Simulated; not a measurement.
System: La$_{2}$AsI$_{2}$, space group P-3m1, 5 atoms in the cell, La2AsI2 type.

```cif
data_structure
_symmetry_space_group_name_H-M 'P 1'
_symmetry_Int_Tables_number 1
_cell_length_a 4.4248
_cell_length_b 4.4248
_cell_length_c 11.7132
_cell_angle_alpha 90.000
_cell_angle_beta 90.000
_cell_angle_gamma 120.000
_cell_volume 198.61
loop_
_atom_site_label
_atom_site_type_symbol
_atom_site_fract_x
_atom_site_fract_y
_atom_site_fract_z
_atom_site_occupancy
As1 As 0.00000 0.00000 0.00000 1
I1 I 0.33333 0.66667 0.67749 1
I2 I 0.66667 0.33333 0.32251 1
La1 La 0.33333 0.66667 0.14295 1
La2 La 0.66667 0.33333 0.85705 1
```

Method: DFT PBEsol, spin-orbit coupling, plane waves, PAW, 6×6×2 k mesh, 420 eV cutoff, Gaussian smearing of 0.05 eV.

How will the La f shell be filled?

Counting eigenvalues over 0.6 as filled, La has 0 filled f states (f⁰); the eigenvalues sum to 0.2.

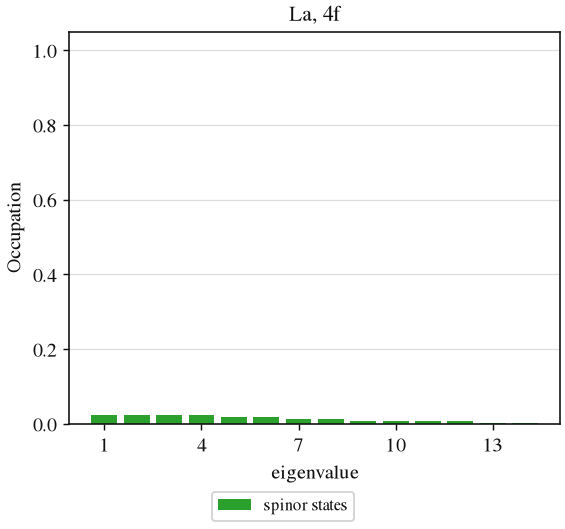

Eigenvalues of the local occupation matrix of the f shell (Löwdin-orthogonalised atomic projectors).

Timing: the PBEsol single point with spin-orbit coupling behind this (5 atoms in its input) took 21 s of wall time on 8 threads of Arm Neoverse V2, with a peak memory of 2.6 GiB. The host was shared with other jobs. The program was a development build.
